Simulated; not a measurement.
# Run report: CH$_{6}$N$_{2}$Si, molecular dynamics (part 1 of 2)

System: CH$_{6}$N$_{2}$Si, SMILES N=C[SiH2]N.
Method: RKS revPBE/def2-SVP.

The geometry comes from this level: PBE0-D4/def2-TZVP. Figures and captions count atoms from 1; the log counts them from 0 in places.

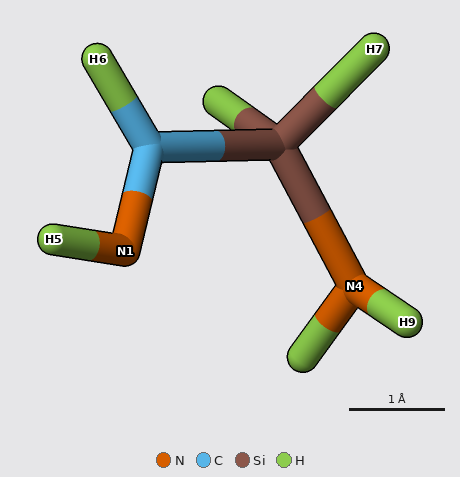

Figure 1. The structure as given in the input (stick view, seen at a tilt; atoms are numbered from 1 in the order of the input). Bond lengths as drawn: C–H 1.10 Å, C–N 1.27 Å, C–Si 1.89 Å, H–N 1.01 to 1.02 Å, H–Si 1.49 Å and N–Si 1.71 Å.

### Input
```yaml
crystal:
  periodic: [false, false, false]
  atoms:
    - {symbol: N, position_ang: [-0.298655, 0.362073, -1.790432]}
    - {symbol: C, position_ang: [-0.932177, -0.167610, -0.824404]}
    - {symbol: Si, position_ang: [-0.105050, -0.294984, 0.875433]}
    - {symbol: N, position_ang: [1.483808, 0.338551, 0.967898]}
    - {symbol: H, position_ang: [-0.855294, 0.367987, -2.648408]}
    - {symbol: H, position_ang: [-1.956414, -0.559567, -0.948509]}
    - {symbol: H, position_ang: [-0.074500, -1.739385, 1.230827]}
    - {symbol: H, position_ang: [-0.975038, 0.435504, 1.836071]}
    - {symbol: H, position_ang: [2.203212, -0.130403, 0.437913]}
    - {symbol: H, position_ang: [1.593206, 1.336535, 0.866710]}
basis:
  gaussian: {orbitals: def2-SVP}
hamiltonian: {xc: {name: revPBE}}
md: {timestep: 0.5 fs, n_steps: 20, ensemble: nvt_nose_hoover, temperature: 1500, initial_velocities: maxwell_boltzmann, seed: 602}
```

Machine: 2 threads of Arm Neoverse V2, 95 GiB of memory available, shared host.

Launch command:
```bash
dft run in.yaml --threads 2 --pin off --events-out ev --progress --plain --max-ram 4352MiB
```

### Output
```
Functional definition: revPBE
  name "revPBE"
  cite "Zhang & Yang, Phys. Rev. Lett. 80, 890 (1998) doi:10.1103/PhysRevLett.80.890"
  cite "Perdew, Burke & Ernzerhof, Phys. Rev. Lett. 77, 3865 (1996) doi:10.1103/PhysRevLett.77.3865"
  parameter kappa = 1.245
  parameter beta = 0.06672455060314922
  exchange = pbe_x(kappa = kappa, mu = beta*pi^2/3)
  correlation = pbe_c(beta = beta)
1046 factors; their error is unknown
mean field evaluation 1: about -11972.5964 eV, gradient 7.2e1 eV
mean field evaluation 2: about -11940.0451 eV, gradient 1.3e2 eV
mean field evaluation 4: about -11983.0426 eV, gradient 1.7e1 eV
mean field evaluation 8: about -11983.7109 eV, gradient 1.8e-1 eV
mean field evaluation 16: about -11983.6394 eV, gradient 1.8e-3 eV
mean field -11983.63942793 eV, -440.3906261739 hartree, gradient 3.2e-5 eV, S^2 0.000000; 0 other end points of the search recorded, 0 dependent functions left out
the calculation of the forces begins
reference -11983.63947244 eV, -440.3906278095 hartree; 20, 20 occupied and 70, 70 virtual orbitals, 1046 factors
md step     0: t =     0.00 fs  T =  1500.0 K  F+E_penalty+E_count = -11983.63942793 eV  E_kin = 1.551120 eV  conserved = -11982.08830794 eV  (28 SCF iters)
these checks for a lower state are left out or cut short: starts, cluster_reference, orbital_swaps, neighbouring_geometries, increment
1046 factors; their error is unknown
mean field -11983.62251328 eV, -440.3900045721 hartree, gradient 2.0e-5 eV, S^2 0.000000; 0 other end points of the search recorded, 0 dependent functions left out
[... from here on the field's lines of each further geometry are left out, up to the last ...]
md step     1: t =     0.50 fs  T =  1483.9 K  F+E_penalty+E_count = -11983.62251328 eV  E_kin = 1.534497 eV  conserved = -11982.08801638 eV  (30 SCF iters)
md step     2: t =     1.00 fs  T =  1414.7 K  F+E_penalty+E_count = -11983.54988583 eV  E_kin = 1.462954 eV  conserved = -11982.08693291 eV  (31 SCF iters)
md step     3: t =     1.50 fs  T =  1307.0 K  F+E_penalty+E_count = -11983.43709461 eV  E_kin = 1.351549 eV  conserved = -11982.08555197 eV  (31 SCF iters)
md step     4: t =     2.00 fs  T =  1180.5 K  F+E_penalty+E_count = -11983.30498952 eV  E_kin = 1.220734 eV  conserved = -11982.08427557 eV  (31 SCF iters)
md step     5: t =     2.50 fs  T =  1054.2 K  F+E_penalty+E_count = -11983.17343595 eV  E_kin = 1.090167 eV  conserved = -11982.08331245 eV  (31 SCF iters)
md step     6: t =     3.00 fs  T =   943.0 K  F+E_penalty+E_count = -11983.05780065 eV  E_kin = 0.975165 eV  conserved = -11982.08271640 eV  (31 SCF iters)
md step     7: t =     3.50 fs  T =   856.3 K  F+E_penalty+E_count = -11982.96781139 eV  E_kin = 0.885473 eV  conserved = -11982.08246874 eV  (31 SCF iters)
md step     8: t =     4.00 fs  T =   798.1 K  F+E_penalty+E_count = -11982.90764223 eV  E_kin = 0.825303 eV  conserved = -11982.08253482 eV  (31 SCF iters)
md step     9: t =     4.50 fs  T =   767.6 K  F+E_penalty+E_count = -11982.87637977 eV  E_kin = 0.793777 eV  conserved = -11982.08287822 eV  (32 SCF iters)
md step    10: t =     5.00 fs  T =   759.7 K  F+E_penalty+E_count = -11982.86862853 eV  E_kin = 0.785551 eV  conserved = -11982.08344969 eV  (31 SCF iters)
md step    11: t =     5.50 fs  T =   765.6 K  F+E_penalty+E_count = -11982.87539258 eV  E_kin = 0.791708 eV  conserved = -11982.08417429 eV  (31 SCF iters)
md step    12: t =     6.00 fs  T =   774.7 K  F+E_penalty+E_count = -11982.88541105 eV  E_kin = 0.801091 eV  conserved = -11982.08494624 eV  (31 SCF iters)
md step    13: t =     6.50 fs  T =   775.7 K  F+E_penalty+E_count = -11982.88697950 eV  E_kin = 0.802128 eV  conserved = -11982.08563598 eV  (31 SCF iters)
md step    14: t =     7.00 fs  T =   759.1 K  F+E_penalty+E_count = -11982.87014867 eV  E_kin = 0.785017 eV  conserved = -11982.08609142 eV  (31 SCF iters)
md step    15: t =     7.50 fs  T =   719.7 K  F+E_penalty+E_count = -11982.82923607 eV  E_kin = 0.744245 eV  conserved = -11982.08613847 eV  (30 SCF iters)
md step    16: t =     8.00 fs  T =   658.7 K  F+E_penalty+E_count = -11982.76548616 eV  E_kin = 0.681190 eV  conserved = -11982.08563754 eV  (30 SCF iters)
md step    17: t =     8.50 fs  T =   585.9 K  F+E_penalty+E_count = -11982.68890307 eV  E_kin = 0.605824 eV  conserved = -11982.08461339 eV  (30 SCF iters)
md step    18: t =     9.00 fs  T =   518.1 K  F+E_penalty+E_count = -11982.61737791 eV  E_kin = 0.535756 eV  conserved = -11982.08334409 eV  (30 SCF iters)
md step    19: t =     9.50 fs  T =   475.4 K  F+E_penalty+E_count = -11982.57197278 eV  E_kin = 0.491579 eV  conserved = -11982.08230246 eV  (30 SCF iters)
the calculation of the forces begins
reference -11982.56937308 eV, -440.3513023836 hartree; 20, 20 occupied and 70, 70 virtual orbitals, 1046 factors
1046 factors; their error is unknown
mean field evaluation 192: about -11982.6409 eV, gradient 2.7e-1 eV
mean field -11982.56932792 eV, -440.3513007238 hartree, gradient 2.7e-5 eV, S^2 0.000000; 1 other end points of the search recorded, 0 dependent functions left out
the calculation of the forces begins
reference -11982.56937308 eV, -440.3513023836 hartree; 20, 20 occupied and 70, 70 virtual orbitals, 1046 factors
md step    20: t =    10.00 fs  T =   473.3 K  F+E_penalty+E_count = -11982.56932792 eV  E_kin = 0.489423 eV  conserved = -11982.08200880 eV  (30 SCF iters)
```

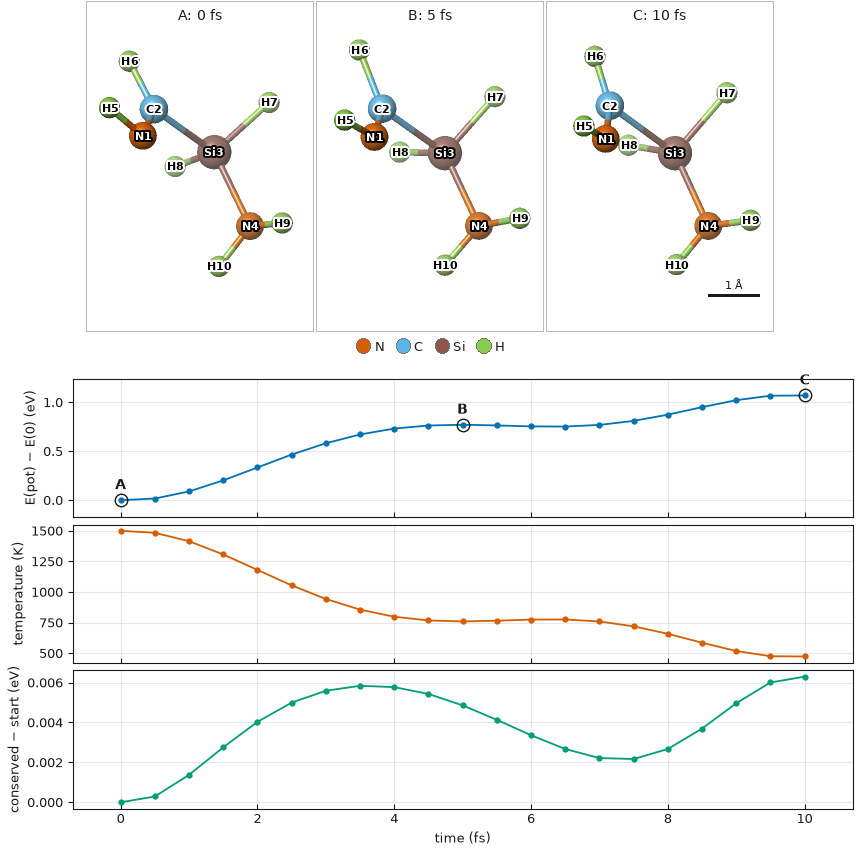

Figure 2. Frames of the molecular dynamics (ball-and-stick, seen at a tilt) above the curves, on which the letters mark them. The trajectory kept here has 21 frames over 10 fs. The temperature starts at 1500 K, ranges from 473 to 1500 K and averages 661 K over the second half. The potential energy ends 1.070 eV above its first value. The conserved quantity stays within 0.0063 eV. After an unweighted best fit of the last frame on the first, the root-mean-square displacement is 0.23 Å.

```
Total energy: -11982.56937308 eV, -440.3513023836 hartree
Atom 0 at    -0.249629     0.363855    -1.724737 Å, force     0.387967     0.076046     3.352072 eV/Å
Atom 1 at    -1.049807    -0.167775    -0.829725 Å, force     5.342786     2.157756    -0.613810 eV/Å
Atom 2 at    -0.091055    -0.285309     0.908788 Å, force    -3.147481    -1.338686    -1.382098 eV/Å
Atom 3 at     1.491687     0.357319     0.882335 Å, force    -1.016464     1.294805     1.032528 eV/Å
Atom 4 at    -0.351638     0.444477    -2.706350 Å, force    -1.422081    -0.412383    -1.941067 eV/Å
Atom 5 at    -1.906543    -0.705189    -1.018813 Å, force    -3.281971    -1.586373    -0.766722 eV/Å
Atom 6 at    -0.103978    -1.854871     0.917602 Å, force     0.429548     0.859284     0.534385 eV/Å
Atom 7 at    -1.329537     0.213308     1.744341 Å, force     1.327878    -0.029911     0.348507 eV/Å
Atom 8 at     2.209581    -0.277882     0.632798 Å, force     1.213681    -0.671710    -0.458359 eV/Å
Atom 9 at     1.638273     1.337657     0.615177 Å, force     0.166136    -0.348828    -0.105436 eV/Å
Dipole moment:     0.152112     0.032825    -0.129848 e Å
```

### Trajectory as extended XYZ (Å, eV, eV/Å), 20 of the 21 frames kept, from step=0 to step=20
```
10
Properties=species:S:1:pos:R:3:forces:R:3 step=0 time_fs=0.0 energy=-11983.63943 temperature=1500.0
N    -0.2987    0.3621   -1.7904    1.1900   0.6367  -0.5063
C    -0.9322   -0.1676   -0.8244   -0.3753  -0.3144   0.5735
Si   -0.1051   -0.2950    0.8754   -0.4406  -0.1924   0.0208
N     1.4838    0.3386    0.9679    0.3094  -0.0252   0.5325
H    -0.8553    0.3680   -2.6484   -0.3994  -0.0130  -0.5606
H    -1.9564   -0.5596   -0.9485   -0.6634  -0.2742   0.0011
H    -0.0745   -1.7394    1.2308    0.0088  -0.3618   0.1156
H    -0.9750    0.4355    1.8361   -0.2104   0.1727   0.2628
H     2.2032   -0.1304    0.4379    0.4885  -0.2914  -0.3584
H     1.5932    1.3365    0.8667    0.0925   0.6629  -0.0811
10
Properties=species:S:1:pos:R:3:forces:R:3 step=1 time_fs=0.5 energy=-11983.62251 temperature=1483.9
N    -0.2984    0.3600   -1.7841    1.2095   0.8706  -1.1423
C    -0.9343   -0.1649   -0.8244   -1.3106  -0.7818   0.4970
Si   -0.1030   -0.2941    0.8778   -0.5619  -0.1655  -0.2536
N     1.4837    0.3385    0.9625    0.1069   0.6323   0.6963
H    -0.8232    0.3828   -2.6775   -0.2112  -0.1072   0.0056
H    -1.9812   -0.5833   -0.9623    0.1458   0.0670   0.1581
H    -0.0817   -1.7347    1.2069    0.0517  -0.5344   0.1879
H    -0.9958    0.4173    1.8172   -0.2517   0.2737   0.4198
H     2.1980   -0.1473    0.4517    0.7026  -0.3261  -0.4910
H     1.5863    1.3492    0.8585    0.1189   0.0714  -0.0778
10
Properties=species:S:1:pos:R:3:forces:R:3 step=2 time_fs=1.0 energy=-11983.54989 temperature=1414.7
N    -0.2979    0.3581   -1.7781    1.2190   1.0950  -1.7943
C    -0.9367   -0.1623   -0.8242   -2.0456  -1.1829   0.4198
Si   -0.1011   -0.2933    0.8802   -0.6894  -0.1451  -0.4918
N     1.4836    0.3385    0.9573   -0.0141   1.1967   0.7873
H    -0.7917    0.3973   -2.7066   -0.0423  -0.2084   0.6013
H    -2.0057   -0.6070   -0.9758    0.7823   0.3603   0.2991
H    -0.0887   -1.7314    1.1833    0.0931  -0.6822   0.2492
H    -1.0171    0.3997    1.7992   -0.2797   0.3568   0.5548
H     2.1944   -0.1650    0.4643    0.8230  -0.3068  -0.5527
H     1.5797    1.3621    0.8501    0.1538  -0.4833  -0.0727
10
Properties=species:S:1:pos:R:3:forces:R:3 step=3 time_fs=1.5 energy=-11983.43709 temperature=1307.0
N    -0.2973    0.3563   -1.7723    1.2444   1.2997  -2.3838
C    -0.9395   -0.1600   -0.8240   -2.5768  -1.5046   0.3413
Si   -0.0991   -0.2924    0.8825   -0.8290  -0.1376  -0.6885
N     1.4835    0.3388    0.9522   -0.0378   1.5998   0.8032
H    -0.7602    0.4114   -2.7343    0.0743  -0.3124   1.1571
H    -2.0283   -0.6297   -0.9885    1.2496   0.5980   0.4173
H    -0.0956   -1.7296    1.1604    0.1325  -0.7941   0.2987
H    -1.0391    0.3830    1.7827   -0.2870   0.4179   0.6620
H     2.1928   -0.1834    0.4757    0.8315  -0.2178  -0.5379
H     1.5735    1.3737    0.8415    0.1983  -0.9488  -0.0694
10
Properties=species:S:1:pos:R:3:forces:R:3 step=4 time_fs=2.0 energy=-11983.30499 temperature=1180.5
N    -0.2964    0.3548   -1.7669    1.2912   1.4745  -2.8569
C    -0.9428   -0.1580   -0.8237   -2.9247  -1.7462   0.2558
Si   -0.0973   -0.2916    0.8848   -0.9857  -0.1491  -0.8413
N     1.4834    0.3393    0.9473    0.0333   1.8098   0.7549
H    -0.7286    0.4247   -2.7592    0.1276  -0.4135   1.6279
H    -2.0479   -0.6510   -1.0002    1.5731   0.7834   0.5112
H    -0.1021   -1.7298    1.1382    0.1701  -0.8609   0.3365
H    -1.0618    0.3672    1.7677   -0.2672   0.4542   0.7378
H     2.1933   -0.2023    0.4857    0.7313  -0.0568  -0.4557
H     1.5677    1.3832    0.8327    0.2508  -1.2953  -0.0702
10
Properties=species:S:1:pos:R:3:forces:R:3 step=5 time_fs=2.5 energy=-11983.17344 temperature=1054.2
N    -0.2953    0.3536   -1.7620    1.3526   1.6109  -3.1844
C    -0.9467   -0.1564   -0.8234   -3.1157  -1.9127   0.1567
Si   -0.0956   -0.2908    0.8870   -1.1628  -0.1843  -0.9516
N     1.4833    0.3402    0.9424    0.1781   1.8263   0.6640
H    -0.6967    0.4370   -2.7802    0.1211  -0.5066   1.9912
H    -2.0637   -0.6705   -1.0107    1.7831   0.9242   0.5822
H    -0.1082   -1.7320    1.1168    0.2058  -0.8773   0.3640
H    -1.0851    0.3526    1.7544   -0.2165   0.4656   0.7815
H     2.1954   -0.2214    0.4946    0.5453   0.1634  -0.3270
H     1.5625    1.3895    0.8238    0.3090  -1.5095  -0.0766
```

Time and hardware: the run behind this (10 atoms in its input) needed 28 s of wall time on 2 threads of Arm Neoverse V2. The machine was shared, so the time is rough. The program was a development build.
